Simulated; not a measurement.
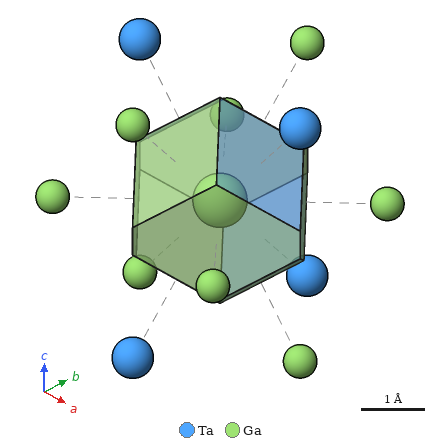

Voronoi cell (the region closer to this atom than to any other), computed from the atomic positions without radii. Central atom: Ga1 (4d) in TaGa3; faces take the colour of the neighbour behind them. Origin: coordinates from a relaxation with the program, DFT PBEsol, scalar-relativistic, plane waves, PAW.

TaGa3, space group I4/mmm (No. 139), a = 3.778 Å, b = 3.778 Å, c = 8.642 Å, α = 90.00°, β = 90.00°, γ = 90.00°

```json
{"site": "Ta", "Wyckoff": "2a", "x": "0.0000", "y": "0.0000", "z": "0.0000"}
{"site": "Ga1", "Wyckoff": "4d", "x": "0.0000", "y": "0.5000", "z": "0.2500"}
{"site": "Ga2", "Wyckoff": "2b", "x": "0.5000", "y": "0.5000", "z": "0.0000"}
```

How many faces does the cell have, and of which kinds?

Answer. 12 faces, index ⟨0,8,0,4⟩: an elongated dodecahedron.

What is the volume of this Voronoi cell?

Answer. 15.4 Å³, equal to the mean volume per atom.

Tabulate the neighbours by distance and solid angle.

Answer.
| neighbour | faces | distance (Å) | solid angle (% of sphere) |
| --- | --- | --- | --- |
| Ga | 4 | 2.67 | 43.0 |
| Ga | 4 | 2.87 | 28.5 |
| Ta | 4 | 2.87 | 28.5 |

Run time: the PBEsol cell relaxation behind this (4 atoms in its input) took 3.1 min on one thread (processor not recorded). The program was a development build.
